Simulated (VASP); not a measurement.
# Electron bands of CdSe, by element

CdSe, cubic, space group Fm3̄m (No. 225); a = 5.748 Å. Calculated in VASP with the TB-mBJ functional and spin–orbit coupling (a plane-wave cutoff of 350 eV and 6 × 6 × 6 k-points). The size of the dots shows how much of each state lies on each element, as shares of the weight projected on atoms.

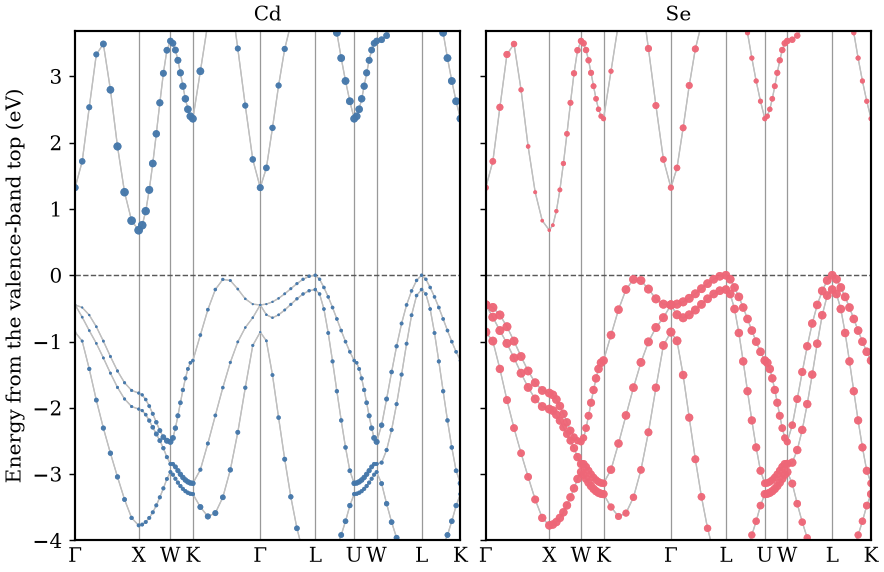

At the valence-band top, at L, 87 % of the weight lies on Se and 13 % on Cd. At the conduction-band bottom, at X, 86 % of the weight lies on Cd and 14 % on Se. Along this path the valence-band top lies at L and the conduction-band bottom at X. The gap between them is 0.68 eV and indirect; the smallest vertical gap is 1.77 eV, at Γ. CdSe normally takes another structure (P6₃mc).

Measured cost: 2.4 min on 4 MPI ranks of AMD EPYC 7R43 (Zen 3), shared host (VASP, SCF and bands, TB-mBJ, spin-orbit, CdSe, 2 atoms, k-mesh 6×6×6, cutoff 350 eV).
